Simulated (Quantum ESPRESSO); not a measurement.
# Monolayer TlF: surface electronic structure, part 8 of 11

Wanted: the bands by layer, the work function or ionisation potential, and valence spectra of monolayer TlF.

Quantum ESPRESSO 7.5; DFT, PBE, plane waves, ultrasoft GBRV pseudopotentials, scalar-relativistic (the session's first sound run).

So far, gap on the k-mesh (eV): step 2 (the crystal that the slab is cut from) 1.94; step 3 (relaxing the atoms) 2.71; step 8 (with spin–orbit coupling: self-consistent run) 2.65.

## Step 11: Before relaxation: self-consistent run

This step: DFT, PBE, plane waves, ultrasoft GBRV pseudopotentials, scalar-relativistic (Quantum ESPRESSO 7.5).

The unrelaxed cell shows how much of the result comes from relaxation.

Contents of scf.in:

```
&control
  calculation = 'scf'
  prefix = 'pes'
  outdir = './tmp'
  pseudo_dir = './pp'
  tprnfor = .true.
/
&system
  ibrav = 0
  nat = 2
  ntyp = 2
  ecutwfc = 40.0
  ecutrho = 200.0
  occupations = 'smearing'
  nbnd = 18
  smearing = 'fd'
  degauss = 0.00147
/
&electrons
  conv_thr = 2e-09
  mixing_beta = 0.3
  electron_maxstep = 120
  mixing_mode = 'local-TF'
/
ATOMIC_SPECIES
Tl 204.3800 tl_pbe_v1.2.uspp.F.UPF
F 18.9984 f_pbe_v1.4.uspp.F.UPF
CELL_PARAMETERS angstrom
 3.775825241 -0.000000000 0.000000000
 -0.222641726 3.769255485 0.000000000
 0.000000000 0.000000000 15.000000000
ATOMIC_POSITIONS crystal
Tl 0.500000000 0.500000000 0.500000000
F 0.000000000 0.000000000 0.500000000
K_POINTS automatic
8 8 1 0 0 0
```

On the command line:

```sh
$ OMP_NUM_THREADS=1 mpirun -n 8 pw.x -nk 8 -in scf.in > scf.out
```

Output:

```text
[banner, memory and clock lines left out]
Program PWSCF v.7.5 starts

          URL

     Message from routine setup:
     using ibrav=0 with symmetry is DISCOURAGED, use correct ibrav instead

     G-vector sticks info

     bravais-lattice index     =            0
     lattice parameter (alat)  =       7.1353  a.u.
     unit-cell volume          =    1440.6395 (a.u.)^3
     number of atoms/cell      =            2
     number of atomic types    =            2
     number of electrons       =        20.00
     number of Kohn-Sham states=           18
     kinetic-energy cutoff     =      40.0000  Ry
     charge density cutoff     =     200.0000  Ry
     scf convergence threshold =      2.0E-09
     mixing beta               =       0.3000
     number of iterations used =            8  local-TF  mixing
     Exchange-correlation=  SLA  PW   PBX  PBC
                           (   1   4   3   4   0   0   0)

     celldm(1)=   7.135276  celldm(2)=   0.000000  celldm(3)=   0.000000
     celldm(4)=   0.000000  celldm(5)=   0.000000  celldm(6)=   0.000000

     crystal axes: (cart. coord. in units of alat)
               a(1) = (   1.000000  -0.000000   0.000000 )
               a(2) = (  -0.058965   0.998260   0.000000 )
               a(3) = (   0.000000   0.000000   3.972641 )

     reciprocal axes: (cart. coord. in units 2 pi/alat)
               b(1) = (  1.000000  0.059068 -0.000000 )
               b(2) = (  0.000000  1.001743 -0.000000 )
               b(3) = ( -0.000000 -0.000000  0.251722 )

     PseudoPot. # 1 for Tl read from file:
     ./pp/tl_pbe_v1.2.uspp.F.UPF
     Pseudo is Ultrasoft + core correction, Zval = 13.0
     Generated by new atomic code, or converted to UPF format
     Using radial grid of  899 points,  6 beta functions with:
                l(1) =   0
                l(2) =   0
                l(3) =   1
                l(4) =   1
                l(5) =   2
                l(6) =   2
     Q(r) pseudized with  6 coefficients,  rinner =    1.100   1.100   1.100
                                                       1.100   1.100

     PseudoPot. # 2 for F  read from file:
     ./pp/f_pbe_v1.4.uspp.F.UPF
     Pseudo is Ultrasoft, Zval =  7.0
     Generated by new atomic code, or converted to UPF format
     Using radial grid of  799 points,  4 beta functions with:
                l(1) =   0
                l(2) =   0
                l(3) =   1
                l(4) =   1
     Q(r) pseudized with  8 coefficients,  rinner =    0.950   0.950   0.950

     atomic species   valence    mass     pseudopotential
     Tl               13.00   204.38000     Tl( 1.00)
     F                 7.00    18.99840     F ( 1.00)

      4 Sym. Ops., with inversion, found

   Cartesian axes

     site n.     atom                  positions (alat units)
         1        Tl     tau(   1) = (   0.4705175   0.4991300   1.9863207  )
         2        F      tau(   2) = (   0.0000000   0.0000000   1.9863207  )

     number of k points=    34  Fermi-Dirac smearing, width (Ry)=  0.0015
                       cart. coord. in units 2pi/alat
        k(    1) = (   0.0000000   0.0000000   0.0000000), wk =   0.0312500
        k(    2) = (   0.0000000   0.1252179   0.0000000), wk =   0.0625000
        k(    3) = (   0.0000000   0.2504357   0.0000000), wk =   0.0625000
        k(    4) = (   0.0000000   0.3756536   0.0000000), wk =   0.0625000
        k(    5) = (   0.0000000  -0.5008715   0.0000000), wk =   0.0312500
        k(    6) = (   0.1250000   0.0073835   0.0000000), wk =   0.0625000
        k(    7) = (   0.1250000   0.1326014   0.0000000), wk =   0.0625000
        k(    8) = (   0.1250000   0.2578192   0.0000000), wk =   0.0625000
        k(    9) = (   0.1250000   0.3830371   0.0000000), wk =   0.0625000
        k(   10) = (   0.1250000  -0.4934880   0.0000000), wk =   0.0625000
        k(   11) = (   0.1250000  -0.3682701   0.0000000), wk =   0.0625000
        k(   12) = (   0.1250000  -0.2430523   0.0000000), wk =   0.0625000
        k(   13) = (   0.1250000  -0.1178344   0.0000000), wk =   0.0625000
        k(   14) = (   0.2500000   0.0147670   0.0000000), wk =   0.0625000
        k(   15) = (   0.2500000   0.1399848   0.0000000), wk =   0.0625000
        k(   16) = (   0.2500000   0.2652027   0.0000000), wk =   0.0625000
[...]
k(   27) = (   0.3750000  -0.3535032   0.0000000), wk =   0.0625000
        k(   28) = (   0.3750000  -0.2282853   0.0000000), wk =   0.0625000
        k(   29) = (   0.3750000  -0.1030674   0.0000000), wk =   0.0625000
        k(   30) = (  -0.5000000  -0.0295339   0.0000000), wk =   0.0312500
        k(   31) = (  -0.5000000   0.0956840   0.0000000), wk =   0.0625000
        k(   32) = (  -0.5000000   0.2209018   0.0000000), wk =   0.0625000
        k(   33) = (  -0.5000000   0.3461197   0.0000000), wk =   0.0625000
        k(   34) = (  -0.5000000  -0.5304054   0.0000000), wk =   0.0312500

     Dense  grid:    68735 G-vectors     FFT dimensions: (  36,  36, 128)

     Smooth grid:    49269 G-vectors     FFT dimensions: (  30,  30, 120)

     Check: negative core charge=   -0.000005

     Initial potential from superposition of free atoms

     starting charge      19.9951, renormalised to      20.0000

     negative rho (up, down):  5.328E-02 0.000E+00
     Starting wfcs are   13 randomized atomic wfcs +    5 random wfcs

     per-process dynamical memory:    50.8 Mb

     Self-consistent Calculation

     iteration #  1     ecut=    40.00 Ry     beta= 0.30
     Davidson diagonalization with overlap
     ethr =  1.00E-02,  avg # of iterations =  8.9

     negative rho (up, down):  5.237E-02 0.000E+00

     total energy              =    -193.70928199 Ry
     estimated scf accuracy    <       0.37107537 Ry

     iteration #  2     ecut=    40.00 Ry     beta= 0.30
     Davidson diagonalization with overlap
     ethr =  1.86E-03,  avg # of iterations =  1.0

     negative rho (up, down):  5.164E-02 0.000E+00

     total energy              =    -193.63840943 Ry
     estimated scf accuracy    <       0.18572370 Ry

     iteration #  3     ecut=    40.00 Ry     beta= 0.30
     Davidson diagonalization with overlap
     ethr =  9.29E-04,  avg # of iterations =  2.2

     negative rho (up, down):  5.185E-02 0.000E+00

     total energy              =    -193.65826701 Ry
     estimated scf accuracy    <       0.02957397 Ry

     iteration #  4     ecut=    40.00 Ry     beta= 0.30
     Davidson diagonalization with overlap
     ethr =  1.48E-04,  avg # of iterations =  7.0

     negative rho (up, down):  5.165E-02 0.000E+00

[...]
negative rho (up, down):  5.296E-02 0.000E+00

     total energy              =    -193.65547275 Ry
     estimated scf accuracy    <       0.00001373 Ry

     iteration # 20     ecut=    40.00 Ry     beta= 0.30
     Davidson diagonalization with overlap
     ethr =  6.22E-08,  avg # of iterations =  1.4

     negative rho (up, down):  5.307E-02 0.000E+00

     total energy              =    -193.65546459 Ry
     estimated scf accuracy    <       0.00001733 Ry

     iteration # 21     ecut=    40.00 Ry     beta= 0.30
     Davidson diagonalization with overlap
     ethr =  6.22E-08,  avg # of iterations =  2.0

     negative rho (up, down):  5.303E-02 0.000E+00

     total energy              =    -193.65546899 Ry
     estimated scf accuracy    <       0.00000248 Ry

     iteration # 22     ecut=    40.00 Ry     beta= 0.30
     Davidson diagonalization with overlap
     ethr =  1.24E-08,  avg # of iterations =  2.0

     negative rho (up, down):  5.297E-02 0.000E+00

     total energy              =    -193.65546980 Ry
     estimated scf accuracy    <       0.00000033 Ry

     iteration # 23     ecut=    40.00 Ry     beta= 0.30
     Davidson diagonalization with overlap
     ethr =  1.66E-09,  avg # of iterations =  2.0

     negative rho (up, down):  5.295E-02 0.000E+00

     total energy              =    -193.65546987 Ry
     estimated scf accuracy    <       0.00000003 Ry

     iteration # 24     ecut=    40.00 Ry     beta= 0.30
     Davidson diagonalization with overlap
     ethr =  1.67E-10,  avg # of iterations =  3.1

     negative rho (up, down):  5.295E-02 0.000E+00

     total energy              =    -193.65546985 Ry
     estimated scf accuracy    <       0.00000022 Ry

     iteration # 25     ecut=    40.00 Ry     beta= 0.30
     Davidson diagonalization with overlap
     ethr =  1.67E-10,  avg # of iterations =  2.3

     negative rho (up, down):  5.295E-02 0.000E+00

     End of self-consistent calculation

          k = 0.0000 0.0000 0.0000 (  6151 PWs)   bands (ev):

   -23.4883 -12.4057 -12.3845 -12.3260 -12.2890 -12.0867  -6.8106  -5.3834
    -5.1358  -5.1114  -0.0262   1.5089   2.6807   2.7355   5.5711   5.8798
     5.9428   6.4886

          k = 0.0000 0.1252 0.0000 (  6160 PWs)   bands (ev):

   -23.4803 -12.4139 -12.3590 -12.3341 -12.2944 -12.1167  -7.0488  -5.1827
    -5.0662  -4.8688   0.0606   1.6695   2.8244   2.8776   4.7775   5.6737
     6.0745   6.2301

          k = 0.0000 0.2504 0.0000 (  6146 PWs)   bands (ev):

   -23.4607 -12.4412 -12.3616 -12.2984 -12.2918 -12.1870  -7.4064  -4.9689
    -4.9562  -4.0941   0.3035   2.0984   2.7286   3.2403   3.5737   5.7909
     5.9677   6.5897

          k = 0.0000 0.3757 0.0000 (  6156 PWs)   bands (ev):

   -23.4410 -12.4713 -12.3928 -12.2982 -12.2566 -12.2233  -7.6392  -4.8452
    -4.7772  -3.2198   0.6190   1.0996   3.0376   3.8237   4.2821   5.2823
     5.6497   5.7885

          k = 0.0000-0.5009 0.0000 (  6170 PWs)   bands (ev):

   -23.4327 -12.4846 -12.4062 -12.2977 -12.2834 -12.1964  -7.7154  -4.7989
    -4.6974  -2.7333   0.3728   0.7857   4.1019   4.1159   4.2444   5.1215
     5.3173   5.5007

          k = 0.1250 0.0074 0.0000 (  6160 PWs)   bands (ev):

   -23.4803 -12.4139 -12.3590 -12.3341 -12.2944 -12.1167  -7.0488  -5.1827
    -5.0662  -4.8688   0.0606   1.6695   2.8244   2.8776   4.7775   5.6737
     6.0745   6.2301

          k = 0.1250 0.1326 0.0000 (  6158 PWs)   bands (ev):

   -23.4705 -12.4108 -12.3442 -12.3372 -12.3053 -12.1574  -7.2305  -5.2060
    -5.0164  -4.4015   0.1546   1.8481   2.9851   3.0325   4.6236   4.9561
     5.7911   6.3972

          k = 0.1250 0.2578 0.0000 (  6161 PWs)   bands (ev):

   -23.4527 -12.4296 -12.3602 -12.3128 -12.2834 -12.2096  -7.4275  -5.1781
    -4.9173  -3.6782   0.4186   2.2593   2.8179   3.4222   3.7115   4.8377
     5.9292   6.8731

          k = 0.1250 0.3830 0.0000 (  6159 PWs)   bands (ev):

[...]
5.3915   5.7505

          k = 0.1250-0.4935 0.0000 (  6145 PWs)   bands (ev):

[...]
5.2801   5.5525

          k = 0.1250-0.3683 0.0000 (  6137 PWs)   bands (ev):

[...]
5.4554   5.9663

          k = 0.1250-0.2431 0.0000 (  6137 PWs)   bands (ev):

[...]
5.9412   6.7694

          k = 0.1250-0.1178 0.0000 (  6135 PWs)   bands (ev):

[...]
5.7807   6.3146

          k = 0.2500 0.0148 0.0000 (  6146 PWs)   bands (ev):

[...]
5.9677   6.5897

          k = 0.2500 0.1400 0.0000 (  6161 PWs)   bands (ev):

[...]
5.9292   6.8733

          k = 0.2500 0.2652 0.0000 (  6176 PWs)   bands (ev):

[...]
k = 0.2500 0.3904 0.0000 (  6175 PWs)   bands (ev):

[...]
k = 0.2500-0.4861 0.0000 (  6170 PWs)   bands (ev):

[...]
k = 0.2500-0.3609 0.0000 (  6151 PWs)   bands (ev):

[...]
k = 0.2500-0.2357 0.0000 (  6154 PWs)   bands (ev):

[...]
k = 0.2500-0.1105 0.0000 (  6137 PWs)   bands (ev):

[...]
k = 0.3750 0.0222 0.0000 (  6156 PWs)   bands (ev):

[...]
k = 0.3750 0.1474 0.0000 (  6159 PWs)   bands (ev):

[...]
k = 0.3750 0.2726 0.0000 (  6175 PWs)   bands (ev):

[...]
k = 0.3750 0.3978 0.0000 (  6186 PWs)   bands (ev):

[...]
k = 0.3750-0.4787 0.0000 (  6167 PWs)   bands (ev):

[...]
k = 0.3750-0.3535 0.0000 (  6146 PWs)   bands (ev):

[...]
6.5713   6.5758

          k = 0.3750-0.2283 0.0000 (  6151 PWs)   bands (ev):

[...]
5.9057   6.5262

          k = 0.3750-0.1031 0.0000 (  6137 PWs)   bands (ev):

[...]
5.4554   5.9663

          k =-0.5000-0.0295 0.0000 (  6170 PWs)   bands (ev):

[...]
5.3173   5.4988

          k =-0.5000 0.0957 0.0000 (  6145 PWs)   bands (ev):

   -23.4332 -12.4564 -12.4034 -12.3084 -12.2540 -12.1814  -7.5857  -4.9126
    -4.7987  -2.9467   0.6977   0.9417   4.2043   4.2452   4.4149   4.8849
     5.2801   5.5525

          k =-0.5000 0.2209 0.0000 (  6170 PWs)   bands (ev):

   -23.4344 -12.4001 -12.3984 -12.3328 -12.1809 -12.1346  -7.1923  -5.3710
    -4.7983  -3.5597   1.3739   1.4494   3.6521   4.6697   4.7121   5.0496
     5.7348   5.9472

          k =-0.5000 0.3461 0.0000 (  6167 PWs)   bands (ev):

   -23.4356 -12.3991 -12.3601 -12.3512 -12.1032 -12.0720  -6.5483  -5.7713
    -4.7977  -4.4524   1.9388   2.1677   3.0335   5.3286   5.4239   5.9019
     6.2383   6.5797

          k =-0.5000-0.5304 0.0000 (  6172 PWs)   bands (ev):

   -23.4361 -12.4030 -12.3555 -12.3474 -12.0697 -12.0422  -5.9932  -5.8821
    -5.1621  -4.7975   2.2494   2.3381   3.0058   5.6974   6.2594   6.2866
     6.5618   6.8328

     the Fermi energy is    -2.2956 ev

!    total energy              =    -193.65546989 Ry
     estimated scf accuracy    <          1.5E-09 Ry
     smearing contrib. (-TS)   =      -0.00000000 Ry
     internal energy E=F+TS    =    -193.65546989 Ry

     The total energy is F=E-TS. E is the sum of the following terms:
     one-electron contribution =    -408.96331089 Ry
     hartree contribution      =     213.53429544 Ry
     xc contribution           =     -71.41557042 Ry
     ewald contribution        =      73.18911598 Ry

     convergence has been achieved in  25 iterations

     negative rho (up, down):  5.295E-02 0.000E+00

     Forces acting on atoms (cartesian axes, Ry/au):

     atom    1 type  1   force =     0.00000000    0.00000000    0.00000000
     atom    2 type  2   force =     0.00000000    0.00000000    0.00000000

     Total force =     0.000000     Total SCF correction =     0.000000

     XML data file, charge density, pseudopotentials, collected wavefunctions

                                        0.00s GPU  (     441 calls)
```

Run time: 47 s. Hardware: 8 MPI ranks of Arm Neoverse N1, shared host; 6.3 min of CPU time.

Numbers from this step:

| Property | Result |
| --- | --- |
| free energy | -2634.8169 eV |
| Fermi energy | -2.296 eV |
| gap on the k-mesh | 2.707 eV |

## Step 12: Before relaxation: planar potential

pp.x writes the bare plus Hartree potential and average.x takes its planar mean, whose flat part in the vacuum is the vacuum level.

Contents of pp.in:

```
&inputpp
  prefix = 'pes'
  outdir = './tmp'
  filplot = 'v.dat'
  plot_num = 11
/
```

Contents of average.in:

```
1
v.dat
1.0
400
3
3.779
```

On the command line:

```sh
$ OMP_NUM_THREADS=1 pp.x -in pp.in > pp.out
$ OMP_NUM_THREADS=1 average.x < average.in > average.out
```

Output:

```text
[banner, memory and clock lines left out]
Program POST-PROC v.7.5 starts

          URL

     ./tmp/pes.save/

     IMPORTANT: XC functional enforced from input :
     Exchange-correlation= PBE
                           (   1   4   3   4   0   0   0)
     Any further DFT definition will be discarded
     Please, verify this is what you really want

     G-vector sticks info

     Check: negative core charge=   -0.000005

     negative rho (up, down):  5.295E-02 0.000E+00

     Calling punch_plot, plot_num =  11
     Writing data to file  v.dat
     Message from routine chdens:
     namelist plot not found or invalid, exiting
```

Wall time 2.2 s (1 MPI rank).

Numbers from this step:

```
ionisation potential, upper face                                    : 4.871 eV
upper vacuum level less the lowest empty level (Kohn–Sham affinity) : 2.164 eV
ionisation potential, lower face                                    : 4.871 eV
```

From the valence-band maximum. Planar mean, electrostatic potential against z:

| z (Å) | planar mean, electrostatic potential (eV) |
| --- | --- |
| 0 | 4.87 |
| 2 | 4.87 |
| 4 | 4.87 |
| 6 | 4.42 |
| 8 | -4.45 |
| 10 | 4.85 |
| 12 | 4.87 |
| 14 | 4.87 |

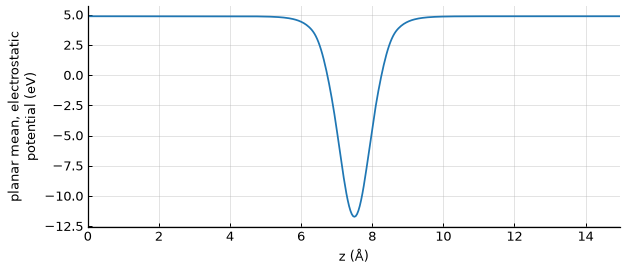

Planar mean, electrostatic potential against z.

[end of part 8 of 11]

[Logs are printed without paths, hosts, clocks, repeated set-up lines and the standing remarks that a program may print on its own settings, such as how far it seeks lower states.]

[Hosts, paths, dates, database ids (printed as entryN), source tags and the programs' standing remarks are cut or masked in the printed files.]

[Maps of the electrostatic potential energy from the unnamed code leave out the sawtooth potential of an applied field or a dipole correction, so their vacuum need not be flat; work functions include it.]
